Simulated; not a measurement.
# Electron bands of MoSe₂, by element

Two layers of MoSe₂, a = 3.288 Å in the plane. A PBE calculation by the program (a plane-wave cutoff of 420 eV and 12 × 12 × 1 k-points). The size of the dots shows how much of each state lies on each element, as shares of the weight projected on atoms.

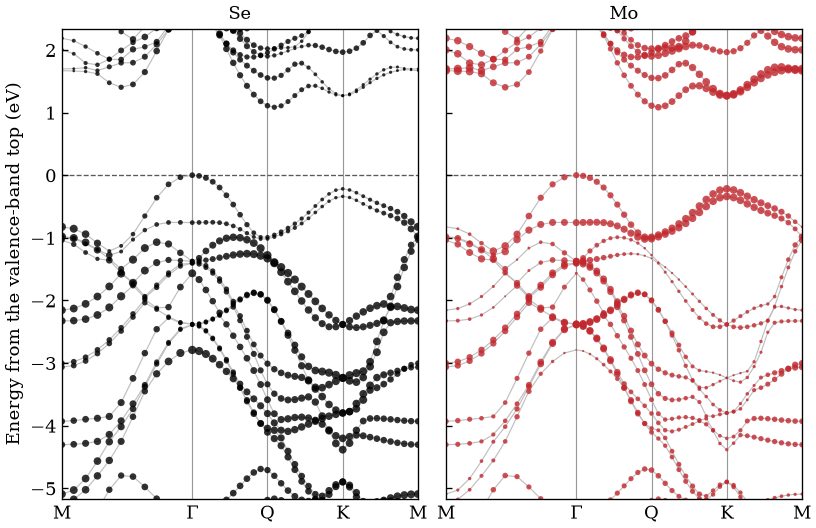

At the valence-band top, at Γ, 55 % of the weight lies on Mo and 45 % on Se. At the conduction-band bottom, between Q and K (about 9 % of the way from Q), 61 % of the weight lies on Mo and 39 % on Se. On the lines shown, the highest filled state is at Γ, the lowest empty one between Q and K (about 9 % of the way from Q). The gap between them is 1.08 eV and indirect; the smallest vertical gap is 1.49 eV, at K. PBE as a rule gives too small a gap, so the measured one is probably larger. Spin–orbit coupling isn't included.

Cost of the run (SCF and bands, PBE+D3(BJ), MoSe2, 6 atoms, k-mesh 12×12×1, cutoff 420 eV): 7.9 s of wall time on 4 threads of Arm Neoverse V2, shared host.
